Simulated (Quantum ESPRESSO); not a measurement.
**Magnetic state of MnGaGe from several starts**

A self-consistent run ends on one state, which hangs on the start. Several orders of MnGaGe are started in Quantum ESPRESSO and their energies compared.

Main program and level: Quantum ESPRESSO 7.5; PBE; plane waves with GBRV 1.5 PBE potentials, no spin-orbit coupling.

## Step 1: Starting point

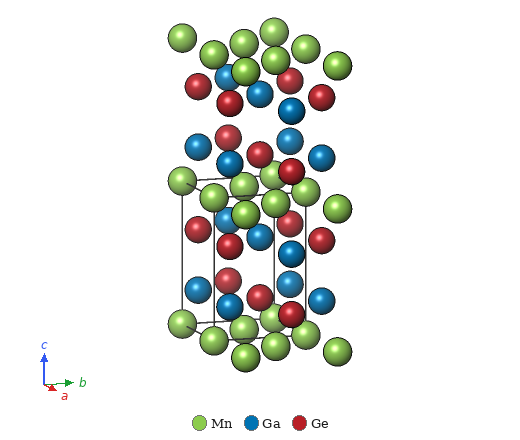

Start, viewed slightly off an axis; manganese green, gallium blue, germanium red. 2×1×2 cells are drawn. Some periodic images of atoms are drawn too.

The cell comes from Materials Project 2023-11-01, a database of computed structures, and need not be the stable phase.

## Step 2: Run 1, typed as ferro ++

The signs are those of the starting moments on the seeded atoms, the atoms that are given a moment.

pw.in

```
&CONTROL
  calculation = 'scf'
  prefix = 'pwscf'
  outdir = './tmp'
  pseudo_dir = './pseudo'
  disk_io = 'nowf'
/
&SYSTEM
  ibrav = 0
  celldm(1) = 8
  nat = 6
  ntyp = 3
  ecutwfc = 40
  ecutrho = 280
  nbnd = 64
  occupations = 'smearing'
  smearing = 'fd'
  degauss = 0.00367493
  nspin = 2
  starting_magnetization(1) = 0.2333
  starting_magnetization(2) = 0
  starting_magnetization(3) = 0
/
&ELECTRONS
  conv_thr = 1.2d-08
  electron_maxstep = 150
  mixing_beta = 0.3
/
ATOMIC_SPECIES
Mn     54.9380 mn_pbe_v1.5.uspp.F.UPF
Ga     69.7230 ga_pbe_v1.4.uspp.F.UPF
Ge     72.6300 ge_pbe_v1.4.uspp.F.UPF
CELL_PARAMETERS alat
   0.9320972536937    0.0000000000000    0.0000000000000
   0.0000000000000    0.9320972536937    0.0000000000000
   0.0000000000000    0.0000000000000    1.3962435168725
ATOMIC_POSITIONS crystal
Mn      0.0000000000    0.0000000000    0.0000000000
Mn      0.5000000000    0.5000000000    0.0000000000
Ga      0.0000000000    0.5000000000    0.7037730000
Ga      0.5000000000    0.0000000000    0.2962270000
Ge      0.0000000000    0.5000000000    0.2809470000
Ge      0.5000000000    0.0000000000    0.7190530000
K_POINTS automatic
8 8 8 0 0 0
```

Launch:

```console
> OMP_NUM_THREADS=1 mpirun -n 4 pw.x -nk 4 -in pw.in > pw.out
```

Output:

```text
Program PWSCF v.7.5 starts

     Message from routine setup:
     using ibrav=0 with symmetry is DISCOURAGED, use correct ibrav instead

     K-points division:     npool     =       4
     Subspace diagonalization in iterative solution of the eigenvalue problem:

     G-vector sticks info
     --------------------
     sticks:   dense  smooth     PW     G-vecs:    dense   smooth      PW
     Sum        1237     709    221                49175    21201    3565

     Using Slab Decomposition

     bravais-lattice index     =            0
     lattice parameter (alat)  =       8.0000  a.u.
     unit-cell volume          =     621.0886 (a.u.)^3
     number of atoms/cell      =            6
     number of atomic types    =            3
     number of electrons       =        96.00
     number of Kohn-Sham states=           64
     kinetic-energy cutoff     =      40.0000  Ry
     charge density cutoff     =     280.0000  Ry
     scf convergence threshold =      1.2E-08
     mixing beta               =       0.3000
     number of iterations used =            8  plain     mixing
     Exchange-correlation=  SLA  PW   PBX  PBC
                           (   1   4   3   4   0   0   0)

     celldm(1)=   8.000000  celldm(2)=   0.000000  celldm(3)=   0.000000
     celldm(4)=   0.000000  celldm(5)=   0.000000  celldm(6)=   0.000000

     crystal axes: (cart. coord. in units of alat)
               a(1) = (   0.932097   0.000000   0.000000 )
               a(2) = (   0.000000   0.932097   0.000000 )
               a(3) = (   0.000000   0.000000   1.396244 )

     reciprocal axes: (cart. coord. in units 2 pi/alat)
               b(1) = (  1.072849  0.000000  0.000000 )
               b(2) = (  0.000000  1.072849  0.000000 )
               b(3) = (  0.000000  0.000000  0.716207 )

     PseudoPot. # 1 for Mn read from file:
     mn_pbe_v1.5.uspp.F.UPF
     Pseudo is Ultrasoft + core correction, Zval = 15.0
     Generated by new atomic code, or converted to UPF format
     Using radial grid of  859 points,  6 beta functions with:
                l(1) =   0
                l(2) =   0
                l(3) =   1
                l(4) =   1
                l(5) =   2
                l(6) =   2
     Q(r) pseudized with  8 coefficients,  rinner =    0.950   0.950   0.950
                                                       0.950   0.950

     PseudoPot. # 2 for Ga read from file:
     ga_pbe_v1.4.uspp.F.UPF
     Pseudo is Ultrasoft + core correction, Zval = 19.0
     Generated by new atomic code, or converted to UPF format
     Using radial grid of  871 points,  6 beta functions with:
                l(1) =   0
                l(2) =   0
                l(3) =   1
                l(4) =   1
                l(5) =   2
                l(6) =   2
     Q(r) pseudized with  8 coefficients,  rinner =    1.250   1.250   1.250
                                                       1.250   1.250

     PseudoPot. # 3 for Ge read from file:
     ge_pbe_v1.4.uspp.F.UPF
     Pseudo is Ultrasoft + core correction, Zval = 14.0
     Generated by new atomic code, or converted to UPF format
     Using radial grid of  873 points,  6 beta functions with:
                l(1) =   0
                l(2) =   0
                l(3) =   1
                l(4) =   1
                l(5) =   2
                l(6) =   2
     Q(r) pseudized with  8 coefficients,  rinner =    1.400   1.400   1.400
                                                       1.400   1.400

     atomic species   valence    mass     pseudopotential
     Mn               15.00    54.93800     Mn( 1.00)
     Ga               19.00    69.72300     Ga( 1.00)
     Ge               14.00    72.63000     Ge( 1.00)

     Starting magnetic structure
     atomic species   magnetization
     Mn              0.233
     Ga              0.000
     Ge              0.000

     16 Sym. Ops., with inversion, found ( 8 have fractional translation)

   Cartesian axes

     site n.     atom                  positions (alat units)
         1        Mn     tau(   1) = (   0.0000000   0.0000000   0.0000000  )
         2        Mn     tau(   2) = (   0.4660486   0.4660486   0.0000000  )
         3        Ga     tau(   3) = (   0.0000000   0.4660486   0.9826385  )
         4        Ga     tau(   4) = (   0.4660486   0.0000000   0.4136050  )
         5        Ge     tau(   5) = (   0.0000000   0.4660486   0.3922704  )
         6        Ge     tau(   6) = (   0.4660486   0.0000000   1.0039731  )

     number of k points=    75  Fermi-Dirac smearing, width (Ry)=  0.0037
                       cart. coord. in units 2pi/alat
        k(    1) = (   0.0000000   0.0000000   0.0000000), wk =   0.0019531
        k(    2) = (   0.0000000   0.0000000   0.0895259), wk =   0.0039062
        k(    3) = (   0.0000000   0.0000000   0.1790519), wk =   0.0039062
        k(    4) = (   0.0000000   0.0000000   0.2685778), wk =   0.0039062
        k(    5) = (   0.0000000   0.0000000  -0.3581037), wk =   0.0019531
        [... 70 further k-points ...]

     Dense  grid:    49175 G-vectors     FFT dimensions: (  40,  40,  60)

     Smooth grid:    21201 G-vectors     FFT dimensions: (  32,  32,  45)

     Check: negative core charge=   -0.000027
     Generating pointlists ...
     new r_m :   0.2513 (alat units)  2.0102 (a.u.) for type    1
     new r_m :   0.2435 (alat units)  1.9482 (a.u.) for type    2
     new r_m :   0.2435 (alat units)  1.9482 (a.u.) for type    3

     Initial potential from superposition of free atoms

     starting charge      92.9981, renormalised to      96.0000
     Starting wfcs are   68 randomized atomic wfcs

     Self-consistent Calculation

     iteration #  1     ecut=    40.00 Ry     beta= 0.30
     Davidson diagonalization with overlap
     ethr =  1.00E-02,  avg # of iterations =  4.5

     total energy              =   -1679.22902406 Ry
     estimated scf accuracy    <       7.03098814 Ry

     total magnetization       =     4.58 Bohr mag/cell
     absolute magnetization    =     5.11 Bohr mag/cell

     iteration #  2     ecut=    40.00 Ry     beta= 0.30
     Davidson diagonalization with overlap
     ethr =  7.32E-03,  avg # of iterations =  2.0

     total energy              =   -1680.03844197 Ry
     estimated scf accuracy    <       1.54481818 Ry

     total magnetization       =     4.63 Bohr mag/cell
     absolute magnetization    =     5.33 Bohr mag/cell

     iteration #  3     ecut=    40.00 Ry     beta= 0.30
     Davidson diagonalization with overlap
     ethr =  1.61E-03,  avg # of iterations =  2.0

     total energy              =   -1680.22873320 Ry
     estimated scf accuracy    <       2.36726602 Ry

     total magnetization       =     4.43 Bohr mag/cell
     absolute magnetization    =     5.13 Bohr mag/cell

     [... further iterations left out ...]

     iteration # 11     ecut=    40.00 Ry     beta= 0.30
     Davidson diagonalization with overlap
     ethr =  4.22E-09,  avg # of iterations =  3.1

     total energy              =   -1680.44610088 Ry
     estimated scf accuracy    <       0.00000129 Ry

     total magnetization       =     4.40 Bohr mag/cell
     absolute magnetization    =     5.09 Bohr mag/cell

     iteration # 12     ecut=    40.00 Ry     beta= 0.30
     Davidson diagonalization with overlap
     ethr =  1.35E-09,  avg # of iterations =  2.0

     total energy              =   -1680.44610180 Ry
     estimated scf accuracy    <       0.00000028 Ry

     total magnetization       =     4.40 Bohr mag/cell
     absolute magnetization    =     5.09 Bohr mag/cell

     iteration # 13     ecut=    40.00 Ry     beta= 0.30
     Davidson diagonalization with overlap
     ethr =  2.91E-10,  avg # of iterations =  2.1

     total energy              =   -1680.44610208 Ry
     estimated scf accuracy    <       0.00000003 Ry

     total magnetization       =     4.40 Bohr mag/cell
     absolute magnetization    =     5.08 Bohr mag/cell

     iteration # 14     ecut=    40.00 Ry     beta= 0.30
     Davidson diagonalization with overlap
     ethr =  3.60E-11,  avg # of iterations =  2.7

     Magnetic moment per site  (integrated on atomic sphere of radius R)
     atom   1 (R=0.251)  charge= 13.5049  magn=  2.2721
     atom   2 (R=0.251)  charge= 13.5049  magn=  2.2721
     atom   3 (R=0.244)  charge= 17.1501  magn= -0.0306
     atom   4 (R=0.244)  charge= 17.1501  magn= -0.0306
     atom   5 (R=0.244)  charge= 11.9336  magn= -0.0624
     atom   6 (R=0.244)  charge= 11.9336  magn= -0.0624

     End of self-consistent calculation

     Number of k-points >= 100: set verbosity='high' to print the bands.

     the Fermi energy is    14.1190 ev

!    total energy              =   -1680.44610225 Ry
     estimated scf accuracy    <       0.00000001 Ry
     smearing contrib. (-TS)   =      -0.00172705 Ry
     internal energy E=F+TS    =   -1680.44437520 Ry

     The total energy is F=E-TS. E is the sum of the following terms:
     one-electron contribution =   -1093.45942753 Ry
     hartree contribution      =     610.46990492 Ry
     xc contribution           =    -267.14604218 Ry
     ewald contribution        =    -930.30881041 Ry

     total magnetization       =     4.40 Bohr mag/cell
     absolute magnetization    =     5.08 Bohr mag/cell

     convergence has been achieved in  14 iterations

=------------------------------------------------------------------------------=
   JOB DONE.
=------------------------------------------------------------------------------=
```

Elapsed: 2.3 min, on 4 MPI ranks of Intel Xeon Platinum 8259CL at 2.50GHz (Skylake/Cascade Lake), shared host; peak memory 0.89 GiB; 9.3 min of CPU time.

Spin moment in the atom's sphere by atom:

```csv
atom,spin moment in the atom's sphere (μB)
Mn1,2.27
Mn2,2.27
Ga3,-0.03
Ga4,-0.03
Ge5,-0.06
Ge6,-0.06
```

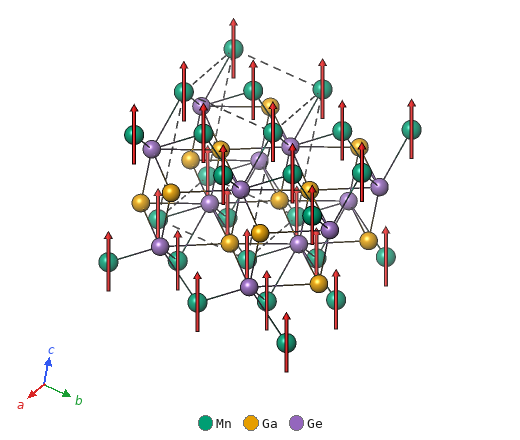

Spin moment in the atom's sphere as arrows, the longest 2.27 μB. Up and down stand for the sign. Arrows give size and sign along the axis of quantisation, drawn up and down the page. 2×2×1 cells are drawn. Some periodic images of atoms are drawn too.

Read from the output:

- smearing term TS: 0.02350 eV
- magnetization: 4.396 μB
- absolute magnetization: 5.082 μB
- final state: ferromagnetic

## Step 3: Start 2: antiferro +−

Edit pw.in of step 2 so:

```diff
@@ -11,6 +11,6 @@
   nat = 6
-  ntyp = 3
+  ntyp = 4
   ecutwfc = 40
   ecutrho = 280
-  nbnd = 64
+  nbnd = 60
   occupations = 'smearing'
@@ -20,4 +20,5 @@
   starting_magnetization(1) = 0.2333
-  starting_magnetization(2) = 0
+  starting_magnetization(2) = -0.2333
   starting_magnetization(3) = 0
+  starting_magnetization(4) = 0
 /
@@ -29,3 +30,4 @@
 ATOMIC_SPECIES
-Mn     54.9380 mn_pbe_v1.5.uspp.F.UPF
+Mn1    54.9380 mn_pbe_v1.5.uspp.F.UPF
+Mn2    54.9380 mn_pbe_v1.5.uspp.F.UPF
 Ga     69.7230 ga_pbe_v1.4.uspp.F.UPF
@@ -37,4 +39,4 @@
 ATOMIC_POSITIONS crystal
-Mn      0.0000000000    0.0000000000    0.0000000000
-Mn      0.5000000000    0.5000000000    0.0000000000
+Mn1     0.0000000000    0.0000000000    0.0000000000
+Mn2     0.5000000000    0.5000000000    0.0000000000
 Ga      0.0000000000    0.5000000000    0.7037730000
```

Output:

```text
[banner, memory and clock lines left out]
Program PWSCF v.7.5 starts

     Message from routine setup:
     using ibrav=0 with symmetry is DISCOURAGED, use correct ibrav instead

     bravais-lattice index     =            0
     lattice parameter (alat)  =       8.0000  a.u.
     unit-cell volume          =     621.0886 (a.u.)^3
     number of atoms/cell      =            6
     number of atomic types    =            4
     number of electrons       =        96.00
     number of Kohn-Sham states=           60
     kinetic-energy cutoff     =      40.0000  Ry
     charge density cutoff     =     280.0000  Ry
     scf convergence threshold =      1.2E-08
     mixing beta               =       0.3000
     number of iterations used =            8  plain     mixing
     Exchange-correlation=  SLA  PW   PBX  PBC
                           (   1   4   3   4   0   0   0)

     celldm(1)=   8.000000  celldm(2)=   0.000000  celldm(3)=   0.000000
     celldm(4)=   0.000000  celldm(5)=   0.000000  celldm(6)=   0.000000

     crystal axes: (cart. coord. in units of alat)
               a(1) = (   0.932097   0.000000   0.000000 )
               a(2) = (   0.000000   0.932097   0.000000 )
               a(3) = (   0.000000   0.000000   1.396244 )

     reciprocal axes: (cart. coord. in units 2 pi/alat)
               b(1) = (  1.072849  0.000000  0.000000 )
               b(2) = (  0.000000  1.072849  0.000000 )
               b(3) = (  0.000000  0.000000  0.716207 )

     PseudoPot. # 1 for Mn read from file:
     mn_pbe_v1.5.uspp.F.UPF
     Pseudo is Ultrasoft + core correction, Zval = 15.0

     PseudoPot. # 2 for Mn read from file:
     mn_pbe_v1.5.uspp.F.UPF
     Pseudo is Ultrasoft + core correction, Zval = 15.0

     PseudoPot. # 3 for Ga read from file:
     ga_pbe_v1.4.uspp.F.UPF
     Pseudo is Ultrasoft + core correction, Zval = 19.0

     PseudoPot. # 4 for Ge read from file:
     ge_pbe_v1.4.uspp.F.UPF
     Pseudo is Ultrasoft + core correction, Zval = 14.0

     atomic species   valence    mass     pseudopotential
     Mn1              15.00    54.93800     Mn( 1.00)
     Mn2              15.00    54.93800     Mn( 1.00)
     Ga               19.00    69.72300     Ga( 1.00)
     Ge               14.00    72.63000     Ge( 1.00)

     Starting magnetic structure
     atomic species   magnetization
     Mn1             0.233
     Mn2            -0.233
     Ga              0.000
     Ge              0.000

      8 Sym. Ops. (no inversion) found

   Cartesian axes

     site n.     atom                  positions (alat units)
         1        Mn1    tau(   1) = (   0.0000000   0.0000000   0.0000000  )
         2        Mn2    tau(   2) = (   0.4660486   0.4660486   0.0000000  )
         3        Ga     tau(   3) = (   0.0000000   0.4660486   0.9826385  )
         4        Ga     tau(   4) = (   0.4660486   0.0000000   0.4136050  )
         5        Ge     tau(   5) = (   0.0000000   0.4660486   0.3922704  )
         6        Ge     tau(   6) = (   0.4660486   0.0000000   1.0039731  )

     number of k points=    75  Fermi-Dirac smearing, width (Ry)=  0.0037
                       cart. coord. in units 2pi/alat
        k(    1) = (   0.0000000   0.0000000   0.0000000), wk =   0.0019531
        k(    2) = (   0.0000000   0.0000000   0.0895259), wk =   0.0039062
        k(    3) = (   0.0000000   0.0000000   0.1790519), wk =   0.0039062
        k(    4) = (   0.0000000   0.0000000   0.2685778), wk =   0.0039062
        k(    5) = (   0.0000000   0.0000000  -0.3581037), wk =   0.0019531
        [... 70 further k-points ...]

     Dense  grid:    49175 G-vectors     FFT dimensions: (  40,  40,  60)

     Smooth grid:    21201 G-vectors     FFT dimensions: (  32,  32,  45)

     Check: negative core charge=   -0.000027
     Generating pointlists ...
     new r_m :   0.2513 (alat units)  2.0102 (a.u.) for type    1
     new r_m :   0.2513 (alat units)  2.0102 (a.u.) for type    2
     new r_m :   0.2435 (alat units)  1.9482 (a.u.) for type    3
     new r_m :   0.2435 (alat units)  1.9482 (a.u.) for type    4

     Initial potential from superposition of free atoms

     starting charge      92.9981, renormalised to      96.0000
     Starting wfcs are   68 randomized atomic wfcs

     Self-consistent Calculation

     iteration #  1     ecut=    40.00 Ry     beta= 0.30
     Davidson diagonalization with overlap
     ethr =  1.00E-02,  avg # of iterations =  3.0

     total energy              =   -1679.29674746 Ry
     estimated scf accuracy    <       6.81429612 Ry

     total magnetization       =    -0.00 Bohr mag/cell
     absolute magnetization    =     5.55 Bohr mag/cell

     iteration #  2     ecut=    40.00 Ry     beta= 0.30
     Davidson diagonalization with overlap
     ethr =  7.10E-03,  avg # of iterations =  2.0

     total energy              =   -1680.02718647 Ry
     estimated scf accuracy    <       1.54036185 Ry

     total magnetization       =    -0.00 Bohr mag/cell
     absolute magnetization    =     5.35 Bohr mag/cell

     [... further iterations left out ...]

     iteration # 14     ecut=    40.00 Ry     beta= 0.30
     Davidson diagonalization with overlap
     ethr =  1.93E-10,  avg # of iterations =  2.9

     total energy              =   -1680.43405075 Ry
     estimated scf accuracy    <       0.00000006 Ry

     total magnetization       =     0.00 Bohr mag/cell
     absolute magnetization    =     5.87 Bohr mag/cell

     iteration # 15     ecut=    40.00 Ry     beta= 0.30
     Davidson diagonalization with overlap
     ethr =  6.32E-11,  avg # of iterations =  2.0

     Magnetic moment per site  (integrated on atomic sphere of radius R)
     atom   1 (R=0.251)  charge= 13.5012  magn=  2.6070
     atom   2 (R=0.251)  charge= 13.5012  magn= -2.6069
     atom   3 (R=0.244)  charge= 17.1584  magn= -0.0000
     atom   4 (R=0.244)  charge= 17.1584  magn= -0.0000
     atom   5 (R=0.244)  charge= 11.9413  magn= -0.0000
     atom   6 (R=0.244)  charge= 11.9413  magn= -0.0000

     End of self-consistent calculation

     Number of k-points >= 100: set verbosity='high' to print the bands.

     the Fermi energy is    14.0227 ev

!    total energy              =   -1680.43405079 Ry
     estimated scf accuracy    <          6.3E-09 Ry
     smearing contrib. (-TS)   =      -0.00205273 Ry
     internal energy E=F+TS    =   -1680.43199806 Ry

     The total energy is F=E-TS. E is the sum of the following terms:
     one-electron contribution =   -1093.59159985 Ry
     hartree contribution      =     610.69098849 Ry
     xc contribution           =    -267.22257629 Ry
     ewald contribution        =    -930.30881041 Ry

     total magnetization       =     0.00 Bohr mag/cell
     absolute magnetization    =     5.87 Bohr mag/cell

     convergence has been achieved in  15 iterations
```

Run time: 2.3 min. Hardware: 4 MPI ranks; peak memory 0.86 GiB; 9.3 min of CPU time.

Spin moment in the atom's sphere by atom:

```csv
atom,spin moment in the atom's sphere (μB)
Mn1,2.61
Mn2,-2.61
Ga3,0.00
Ga4,0.00
Ge5,0.00
Ge6,0.00
```

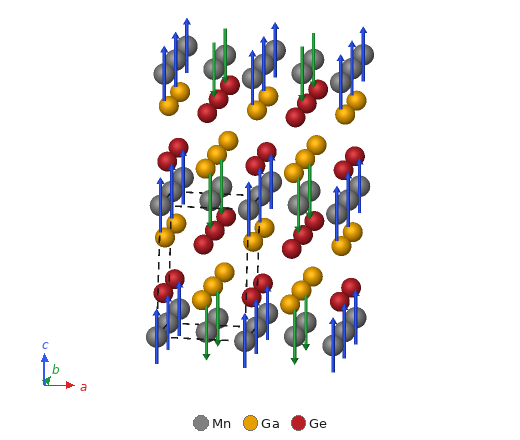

Spin moment in the atom's sphere as arrows, the longest 2.61 μB. Up and down stand for the sign. Arrows give size and sign along the axis of quantisation, drawn up and down the page. The two directions have two colours. 2×2×2 cells are drawn. Some periodic images of atoms are drawn too.

Numbers from this step:

```yaml
smearing_term_ts: 0.02793 eV
magnetization: 0 μB
absolute_magnetization: 5.874 μB
final_state: antiferromagnetic
```

[end of part 1 of 2]

[Logs and program files are shortened in this print: banners, set-up blocks, solver, clock and traceback lines can be left out without a mark of their own.]

[Logs are printed without paths, hosts, clocks, repeated set-up lines and the standing remarks that a program may print on its own settings, such as how far it seeks lower states.]

[Hosts, paths, dates, database ids (printed as entryN), source tags and the programs' standing remarks are cut or masked in the printed files.]

[Where a cell is said to come from a database of computed structures, the database is the Materials Project.]
